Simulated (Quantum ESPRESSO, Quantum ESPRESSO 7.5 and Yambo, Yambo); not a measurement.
# Quasiparticle gap of ZrS2 (P-3m1) in Yambo

Aim: the G0W0 gap of ZrS2 (P-3m1) on PBE with spin-orbit coupling, step by step.

Calculated with Quantum ESPRESSO 7.5 and Yambo 5.3.0; PBE and many-body steps on it, plane waves.

**What was measured.**

- Gap 1.68 eV: fundamental indirect gap, quoted from earlier experiment; bulk crystal (quoted in “Stress-Tuned Optical Transitions in Layered 1T-MX2 (M= Hf, Zr, Sn; X= S, Se) Crystals”, 2022, arxiv:2210.12074).

## (1) Set-up

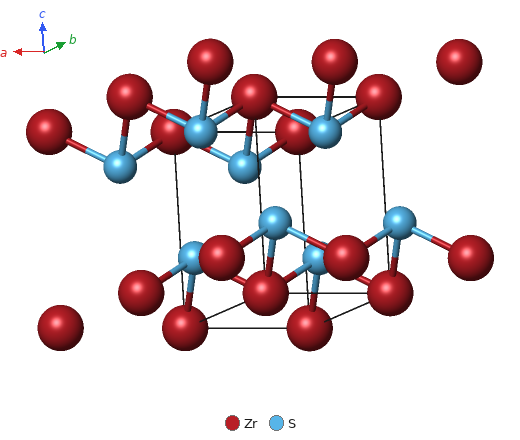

Start, viewed from a free direction; zirconium red, sulfur blue. 2×2×1 cells are drawn. Bonds to atoms that aren't drawn are left out. Some periodic images of atoms are drawn too.

The cell and positions are those that the Materials Project relaxed with its own functionals (PBE, PBE+U or r2SCAN), kept fixed.

## (2) Ground state

This step: Quantum ESPRESSO 7.5; DFT, PBE with spin-orbit coupling, plane waves, norm-conserving pseudopotentials.

The ground-state density comes first.

pw.in reads:

```
&control
  calculation = 'scf'
  prefix = 'x'
  outdir = 'o'
  pseudo_dir = 'pseudo'
/
&system
  ibrav = 0
  nat = 3
  ntyp = 2
  ecutwfc = 58.0
  nbnd = 34
  force_symmorphic = .true.
  noncolin = .true.
  lspinorb = .true.
/
&electrons
  conv_thr = 1e-10
  electron_maxstep = 80
  mixing_beta = 0.5
/
ATOMIC_SPECIES
  Zr 91.224 Zr.upf
  S 32.06 S.upf
CELL_PARAMETERS angstrom
  3.6913825498 0.0000000000 0.0000000000
  -1.8456912749 3.1968310632 0.0000000000
  0.0000000000 0.0000000000 6.0410770100
ATOMIC_POSITIONS crystal
  Zr 0.0000000000 0.0000000000 0.0000000000
  S 0.6666666667 0.3333333333 0.7620900300
  S 0.3333333333 0.6666666667 0.2379099700
K_POINTS automatic
  6 6 4 0 0 0
```

On the command line:

```sh
$ OMP_NUM_THREADS=1 mpirun -n 4 pw.x -nk 4 -in pw.in > pw.out
```

The log of the run:

```text
Program PWSCF v.7.5 starts

     This program is part of the open-source Quantum ESPRESSO suite
     for quantum simulation of materials; please cite
         "P. Giannozzi et al., J. Phys.:Condens. Matter 21 395502 (2009);
         "P. Giannozzi et al., J. Phys.:Condens. Matter 29 465901 (2017);
         "P. Giannozzi et al., J. Chem. Phys. 152 154105 (2020);
     in publications or presentations arising from this work. More details at
     Message from routine setup:
     using ibrav=0 with symmetry is DISCOURAGED, use correct ibrav instead

     G-vector sticks info

     bravais-lattice index     =            0
     lattice parameter (alat)  =       6.9757  a.u.
     unit-cell volume          =     481.0827 (a.u.)^3
     number of atoms/cell      =            3
     number of atomic types    =            2
     number of electrons       =        24.00
     number of Kohn-Sham states=           34
     kinetic-energy cutoff     =      58.0000  Ry
     charge density cutoff     =     232.0000  Ry
     scf convergence threshold =      1.0E-10
     mixing beta               =       0.5000
     number of iterations used =            8  plain     mixing
     Exchange-correlation= PBE
                           (   1   4   3   4   0   0   0)
     Non magnetic calculation with spin-orbit

     celldm(1)=   6.975702  celldm(2)=   0.000000  celldm(3)=   0.000000
     celldm(4)=   0.000000  celldm(5)=   0.000000  celldm(6)=   0.000000

     crystal axes: (cart. coord. in units of alat)
               a(1) = (   1.000000   0.000000   0.000000 )
               a(2) = (  -0.500000   0.866025   0.000000 )
               a(3) = (   0.000000   0.000000   1.636535 )

     reciprocal axes: (cart. coord. in units 2 pi/alat)
               b(1) = (  1.000000  0.577350 -0.000000 )
               b(2) = (  0.000000  1.154701  0.000000 )
               b(3) = (  0.000000 -0.000000  0.611047 )
     Pseudo is Norm-conserving + core correction, Zval = 12.0
     Generated using ONCVPSP code by D. R. Hamann
     Using radial grid of 1622 points, 10 beta functions with:
     Pseudo is Norm-conserving + core correction, Zval =  6.0
     Generated using ONCVPSP code by D. R. Hamann
     Using radial grid of 1146 points, 10 beta functions with:
     Zr               12.00    91.22400     Zr( 1.00)
     S                 6.00    32.06000     S ( 1.00)

     12 Sym. Ops., with inversion, found

   Cartesian axes

     site n.     atom                  positions (alat units)
         1        Zr     tau(   1) = (   0.0000000   0.0000000   0.0000000  )
         2        S      tau(   2) = (   0.5000000   0.2886751   1.2471871  )
         3        S      tau(   3) = (  -0.0000000   0.5773503   0.3893480  )

     number of k points=    24
                       cart. coord. in units 2pi/alat
        k(    1) = (   0.0000000   0.0000000   0.0000000), wk =   0.0069444
        k(    2) = (   0.0000000   0.0000000   0.1527618), wk =   0.0138889
        k(    3) = (   0.0000000   0.0000000  -0.3055235), wk =   0.0069444
        k(    4) = (   0.0000000   0.1924501   0.0000000), wk =   0.0416667
        k(    5) = (   0.0000000   0.1924501   0.1527618), wk =   0.0416667
        k(    6) = (   0.0000000   0.1924501  -0.3055235), wk =   0.0416667
        k(    7) = (   0.0000000   0.3849002   0.0000000), wk =   0.0416667
        k(    8) = (   0.0000000   0.3849002   0.1527618), wk =   0.0416667
        k(    9) = (   0.0000000   0.3849002  -0.3055235), wk =   0.0416667
        k(   10) = (   0.0000000  -0.5773503   0.0000000), wk =   0.0208333
     [... 12 further rows ...]
        k(   23) = (   0.0000000   0.3849002  -0.1527618), wk =   0.0416667
        k(   24) = (  -0.1666667   0.4811252  -0.1527618), wk =   0.0833333

     Dense  grid:    28651 G-vectors     FFT dimensions: (  36,  36,  60)

     Initial potential from superposition of free atoms

     starting charge      23.9976, renormalised to      24.0000
     Starting wfcs are   36 randomized atomic wfcs

     per-process dynamical memory:    65.5 Mb

     Self-consistent Calculation

     iteration #  1     ecut=    58.00 Ry     beta= 0.50

     Threshold (ethr) on eigenvalues was too large:
     Diagonalizing with lowered threshold

     total energy              =    -145.67257974 Ry
     estimated scf accuracy    <       0.20853502 Ry

     iteration #  2     ecut=    58.00 Ry     beta= 0.50

     total energy              =    -145.70165834 Ry
     estimated scf accuracy    <       0.09263291 Ry

     iteration #  3     ecut=    58.00 Ry     beta= 0.50

     total energy              =    -145.72549111 Ry
     estimated scf accuracy    <       0.01926905 Ry

     iteration #  4     ecut=    58.00 Ry     beta= 0.50

     total energy              =    -145.72777608 Ry
     estimated scf accuracy    <       0.00107966 Ry

     iteration #  5     ecut=    58.00 Ry     beta= 0.50

     total energy              =    -145.72791192 Ry
     estimated scf accuracy    <       0.00033128 Ry

     iteration #  6     ecut=    58.00 Ry     beta= 0.50

     total energy              =    -145.72795551 Ry
     estimated scf accuracy    <       0.00000600 Ry

     iteration #  7     ecut=    58.00 Ry     beta= 0.50

     total energy              =    -145.72795914 Ry
     estimated scf accuracy    <       0.00000257 Ry

     iteration #  8     ecut=    58.00 Ry     beta= 0.50

     total energy              =    -145.72795928 Ry
     estimated scf accuracy    <       0.00000051 Ry

     iteration #  9     ecut=    58.00 Ry     beta= 0.50

     total energy              =    -145.72795937 Ry
     estimated scf accuracy    <          9.6E-09 Ry

     iteration # 10     ecut=    58.00 Ry     beta= 0.50

     total energy              =    -145.72795937 Ry
     estimated scf accuracy    <          5.2E-09 Ry

     iteration # 11     ecut=    58.00 Ry     beta= 0.50

     total energy              =    -145.72795937 Ry
     estimated scf accuracy    <          3.1E-10 Ry

     iteration # 12     ecut=    58.00 Ry     beta= 0.50

     total energy              =    -145.72795937 Ry
     estimated scf accuracy    <          1.4E-10 Ry

     iteration # 13     ecut=    58.00 Ry     beta= 0.50

     End of self-consistent calculation

          k = 0.0000 0.0000 0.0000 (  3633 PWs)   bands (ev):

   -42.4877 -42.4877 -21.6653 -21.6653 -19.9486 -19.9486 -19.8445 -19.8445
    -6.0822  -6.0822  -4.6868  -4.6868   2.2863   2.2863   3.7089   3.7089
     3.7239   3.7239   6.3333   6.3333   6.4452   6.4452   6.4686   6.4686
     8.0683   8.0683   8.0741   8.0741   8.9183   8.9183  11.4876  11.4876
    11.4891  11.4891

          k = 0.0000 0.0000 0.1528 (  3598 PWs)   bands (ev):

   -42.4877 -42.4877 -21.6653 -21.6653 -19.9487 -19.9487 -19.8443 -19.8443
    -5.9995  -5.9995  -4.8196  -4.8196   2.6460   2.6460   3.7225   3.7225
     3.7373   3.7373   5.7126   5.7126   6.3140   6.3140   6.3956   6.3956
     8.0567   8.0567   8.0611   8.0611   9.1233   9.1233  11.6268  11.6268
    11.6274  11.6274

          k = 0.0000 0.0000-0.3055 (  3616 PWs)   bands (ev):

   -42.4877 -42.4877 -21.6654 -21.6654 -19.9489 -19.9489 -19.8444 -19.8444
    -5.8961  -5.8961  -4.9714  -4.9714   3.1729   3.1729   3.7365   3.7365
     3.7510   3.7510   4.9207   4.9207   6.2641   6.2641   6.3470   6.3470
     8.0444   8.0444   8.0479   8.0479   9.2323   9.2323  11.7729  11.7729
    11.7753  11.7753

          k = 0.0000 0.1925 0.0000 (  3585 PWs)   bands (ev):

     [... further k-points ...]

     highest occupied, lowest unoccupied level (ev):     6.4686    7.5134

!    total energy              =    -145.72795937 Ry
     estimated scf accuracy    <          1.0E-12 Ry

     The total energy is the sum of the following terms:
     one-electron contribution =     -55.19246752 Ry
     hartree contribution      =      35.41790825 Ry
     xc contribution           =     -32.73629835 Ry
     ewald contribution        =     -93.21710175 Ry

     convergence has been achieved in  13 iterations

     XML data file, charge density, pseudopotentials, collected wavefunctions

=------------------------------------------------------------------------------=
   JOB DONE.
=------------------------------------------------------------------------------=
```

It took 22 s on 4 MPI ranks of AMD EPYC 7R43, shared host; peak memory 0.53 GiB; 88 s of CPU time.

Numbers from this step:

| Item | Value |
| --- | --- |
| total energy | -1982.7299 eV |
| gap | 1.045 eV |
| k of the valence top | 0, 0, 0 |
| k of the conduction bottom | 0, -0.5, -0.5 |
| least direct gap | 1.600 eV |

The gap is indirect, with the least direct gap 0.55 eV higher.

## (3) Bands along the symmetry lines

Levels along a band path, at the cheap level, show where the edges lie and whether the meshes to come will hold them.

pw.in reads:

```
&control
  calculation = 'bands'
  prefix = 'x'
  outdir = 'o'
  pseudo_dir = 'pseudo'
/
&system
  ibrav = 0
  nat = 3
  ntyp = 2
  ecutwfc = 58.0
  nbnd = 36
  force_symmorphic = .true.
  noncolin = .true.
  lspinorb = .true.
/
&electrons
  conv_thr = 1e-9
  electron_maxstep = 80
  diago_full_acc = .true.
  diago_thr_init = 5e-6
/
ATOMIC_SPECIES
  Zr 91.224 Zr.upf
  S 32.06 S.upf
CELL_PARAMETERS angstrom
  3.6913825498 0.0000000000 0.0000000000
  -1.8456912749 3.1968310632 0.0000000000
  0.0000000000 0.0000000000 6.0410770100
ATOMIC_POSITIONS crystal
  Zr 0.0000000000 0.0000000000 0.0000000000
  S 0.6666666667 0.3333333333 0.7620900300
  S 0.3333333333 0.6666666667 0.2379099700
K_POINTS crystal
  75
  0.00000000 0.00000000 0.00000000 1
  0.06250000 0.00000000 0.00000000 1
  0.12500000 0.00000000 0.00000000 1
  0.18750000 0.00000000 0.00000000 1
  0.25000000 0.00000000 0.00000000 1
  0.31250000 0.00000000 0.00000000 1
  0.37500000 0.00000000 0.00000000 1
  0.43750000 0.00000000 0.00000000 1
  0.50000000 0.00000000 0.00000000 1
  0.47916667 0.04166667 0.00000000 1
  0.45833333 0.08333333 0.00000000 1
  0.43750000 0.12500000 0.00000000 1
  0.41666666 0.16666666 0.00000000 1
  0.39583333 0.20833333 0.00000000 1
  0.37500000 0.25000000 0.00000000 1
  0.35416666 0.29166666 0.00000000 1
  0.33333333 0.33333333 0.00000000 1
  0.29166666 0.29166666 0.00000000 1
  0.25000000 0.25000000 0.00000000 1
  0.20833333 0.20833333 0.00000000 1
  0.16666666 0.16666666 0.00000000 1
  0.12500000 0.12500000 0.00000000 1
  0.08333333 0.08333333 0.00000000 1
  0.04166667 0.04166667 0.00000000 1
  0.00000000 0.00000000 0.00000000 1
  0.00000000 0.00000000 0.06250000 1
  0.00000000 0.00000000 0.12500000 1
  0.00000000 0.00000000 0.18750000 1
  0.00000000 0.00000000 0.25000000 1
  0.00000000 0.00000000 0.31250000 1
  0.00000000 0.00000000 0.37500000 1
  0.00000000 0.00000000 0.43750000 1
  0.00000000 0.00000000 0.50000000 1
  0.06250000 0.00000000 0.50000000 1
  0.12500000 0.00000000 0.50000000 1
  0.18750000 0.00000000 0.50000000 1
  0.25000000 0.00000000 0.50000000 1
  0.31250000 0.00000000 0.50000000 1
  0.37500000 0.00000000 0.50000000 1
  0.43750000 0.00000000 0.50000000 1
  0.50000000 0.00000000 0.50000000 1
  0.47916667 0.04166667 0.50000000 1
  0.45833333 0.08333333 0.50000000 1
  0.43750000 0.12500000 0.50000000 1
  0.41666666 0.16666666 0.50000000 1
  0.39583333 0.20833333 0.50000000 1
  0.37500000 0.25000000 0.50000000 1
  0.35416666 0.29166666 0.50000000 1
  0.33333333 0.33333333 0.50000000 1
  0.29166666 0.29166666 0.50000000 1
  0.25000000 0.25000000 0.50000000 1
  0.20833333 0.20833333 0.50000000 1
  0.16666666 0.16666666 0.50000000 1
  0.12500000 0.12500000 0.50000000 1
  0.08333333 0.08333333 0.50000000 1
  0.04166667 0.04166667 0.50000000 1
  0.00000000 0.00000000 0.50000000 1
  0.50000000 0.00000000 0.50000000 1
  0.50000000 0.00000000 0.43750000 1
  0.50000000 0.00000000 0.37500000 1
  0.50000000 0.00000000 0.31250000 1
  0.50000000 0.00000000 0.25000000 1
  0.50000000 0.00000000 0.18750000 1
  0.50000000 0.00000000 0.12500000 1
  0.50000000 0.00000000 0.06250000 1
  0.50000000 -0.00000000 0.00000000 1
  0.33333333 0.33333333 0.50000000 1
  0.33333333 0.33333333 0.43750000 1
  0.33333333 0.33333333 0.37500000 1
  0.33333333 0.33333333 0.31250000 1
  0.33333333 0.33333333 0.25000000 1
  0.33333333 0.33333333 0.18750000 1
  0.33333333 0.33333333 0.12500000 1
  0.33333333 0.33333333 0.06250000 1
  0.33333333 0.33333333 0.00000000 1
```

The log of the run:

```text
[banner, memory and clock lines left out]
Program PWSCF v.7.5 starts

     Atomic positions and unit cell read from directory:
     o/x.save/

     Message from routine setup:
     using ibrav=0 with symmetry is DISCOURAGED, use correct ibrav instead

     G-vector sticks info

     bravais-lattice index     =            0
     lattice parameter (alat)  =       6.9757  a.u.
     unit-cell volume          =     481.0827 (a.u.)^3
     number of atoms/cell      =            3
     number of atomic types    =            2
     number of electrons       =        24.00
     number of Kohn-Sham states=           36
     kinetic-energy cutoff     =      58.0000  Ry
     charge density cutoff     =     232.0000  Ry
     Exchange-correlation= PBE
                           (   1   4   3   4   0   0   0)
     Non magnetic calculation with spin-orbit

     celldm(1)=   6.975702  celldm(2)=   0.000000  celldm(3)=   0.000000
     celldm(4)=   0.000000  celldm(5)=   0.000000  celldm(6)=   0.000000

     crystal axes: (cart. coord. in units of alat)
               a(1) = (   1.000000   0.000000   0.000000 )
               a(2) = (  -0.500000   0.866025   0.000000 )
               a(3) = (   0.000000   0.000000   1.636535 )

     reciprocal axes: (cart. coord. in units 2 pi/alat)
               b(1) = (  1.000000  0.577350 -0.000000 )
               b(2) = (  0.000000  1.154701  0.000000 )
               b(3) = (  0.000000 -0.000000  0.611047 )
     Pseudo is Norm-conserving + core correction, Zval = 12.0
     Generated using ONCVPSP code by D. R. Hamann
     Using radial grid of 1622 points, 10 beta functions with:
     Pseudo is Norm-conserving + core correction, Zval =  6.0
     Generated using ONCVPSP code by D. R. Hamann
     Using radial grid of 1146 points, 10 beta functions with:
     Zr               12.00    91.22400     Zr( 1.00)
     S                 6.00    32.06000     S ( 1.00)

     12 Sym. Ops., with inversion, found

   Cartesian axes

     site n.     atom                  positions (alat units)
         1        Zr     tau(   1) = (   0.0000000   0.0000000   0.0000000  )
         2        S      tau(   2) = (   0.5000000   0.2886751   1.2471871  )
         3        S      tau(   3) = (  -0.0000000   0.5773503   0.3893480  )

     number of k points=    75
                       cart. coord. in units 2pi/alat
        k(    1) = (   0.0000000   0.0000000   0.0000000), wk =   0.0133333
        k(    2) = (   0.0625000   0.0360844   0.0000000), wk =   0.0133333
        k(    3) = (   0.1250000   0.0721688   0.0000000), wk =   0.0133333
[...]
[... 63 further rows ...]
        k(   74) = (   0.3333333   0.5773503   0.0381904), wk =   0.0133333
        k(   75) = (   0.3333333   0.5773503   0.0000000), wk =   0.0133333

     Dense  grid:    28651 G-vectors     FFT dimensions: (  36,  36,  60)

     The potential is recalculated from file :
     o/x.save/charge-density

     Starting wfcs are   36 randomized atomic wfcs

     Band Structure Calculation

     End of band structure calculation

          k = 0.0000 0.0000 0.0000 (  3633 PWs)   bands (ev):

   -42.4877 -42.4877 -21.6653 -21.6653 -19.9486 -19.9486 -19.8445 -19.8445
    -6.0822  -6.0822  -4.6868  -4.6868   2.2863   2.2863   3.7089   3.7089
     3.7239   3.7239   6.3333   6.3333   6.4452   6.4452   6.4686   6.4686
[...]
11.4891  11.4891  12.2574  12.2575

          k = 0.0625 0.0361 0.0000 (  3615 PWs)   bands (ev):

[...]
11.4688  11.4688  12.4377  12.4377

          k = 0.1250 0.0722 0.0000 (  3585 PWs)   bands (ev):

[...]
11.4379  11.4379  12.9133  12.9133

[...]
k = 0.3333 0.5774 0.0382 (  3576 PWs)   bands (ev):

[...]
11.5170  11.5170  14.3491  14.3491

          k = 0.3333 0.5774 0.0000 (  3576 PWs)   bands (ev):

[...]
3.2331   3.2331   4.5078   4.5078   4.5196   4.5196   5.0735   5.0735
     8.6814   8.6814   9.6334   9.6334   9.7052   9.7052  11.4729  11.4729
    11.4990  11.4990  14.3323  14.3323

     XML data file, pseudopotentials, collected wavefunctions
```

Run time: 21 s. Hardware: 4 MPI ranks; peak memory 0.37 GiB; 82 s of CPU time.

Numbers from this step:

```yaml
gap: 1.020 eV
k_of_the_valence_top: 0.125, 0, 0
k_of_the_conduction_bottom: 0.5, 0, 0.5
least_direct_gap: 1.600 eV
```

The gap is 1.020 eV, −0.024 eV from the run before at this level.

The electronic bands at the labelled points (eV, zero at the top of the highest filled band):

| point | band 21 | band 22 | band 23 | band 24 | band 25 | band 26 | band 27 | band 28 |
| --- | --- | --- | --- | --- | --- | --- | --- | --- |
| Γ | -0.05 | -0.05 | -0.02 | -0.02 | 1.58 | 1.58 | 1.58 | 1.58 |
| M | -1.66 | -1.66 | -1.16 | -1.16 | 1.19 | 1.19 | 3.23 | 3.23 |
| K | -1.97 | -1.97 | -1.42 | -1.42 | 2.19 | 2.19 | 3.14 | 3.14 |
| Γ | -0.05 | -0.05 | -0.02 | -0.02 | 1.58 | 1.58 | 1.58 | 1.58 |
| A | -0.23 | -0.23 | -0.15 | -0.15 | 1.55 | 1.55 | 1.55 | 1.55 |
| L | -0.99 | -0.99 | -0.78 | -0.78 | 1.02 | 1.02 | 3.22 | 3.22 |
| H | -1.75 | -1.75 | -1.75 | -1.75 | 2.28 | 2.28 | 2.90 | 2.90 |
| A | -0.23 | -0.23 | -0.15 | -0.15 | 1.55 | 1.55 | 1.55 | 1.55 |
| jump to L | -0.99 | -0.99 | -0.78 | -0.78 | 1.02 | 1.02 | 3.22 | 3.22 |
| M | -1.66 | -1.66 | -1.16 | -1.16 | 1.19 | 1.19 | 3.23 | 3.23 |
| jump to H | -1.75 | -1.75 | -1.75 | -1.75 | 2.28 | 2.28 | 2.90 | 2.90 |
| K | -1.97 | -1.97 | -1.42 | -1.42 | 2.19 | 2.19 | 3.14 | 3.14 |

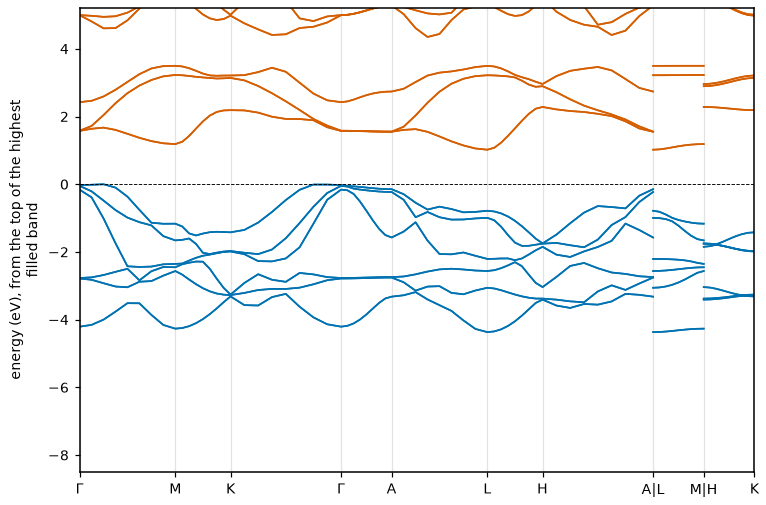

Electronic bands along the path; lines of filled and empty bands in two colours.

[end of part 1 of 3]

[Paths, hosts, dates, memory and timing lines, banners, echoed tables and standing remarks are left out of the program output.]

[Logs are printed without paths, hosts, clocks, repeated set-up lines and the standing remarks that a program may print on its own settings, such as how far it seeks lower states.]

[Runs of the session that timed out or met a known fault of the program may be left out.]

[Hosts, paths, dates, database ids (printed as entryN), source tags and the programs' standing remarks are cut or masked in the printed files.]
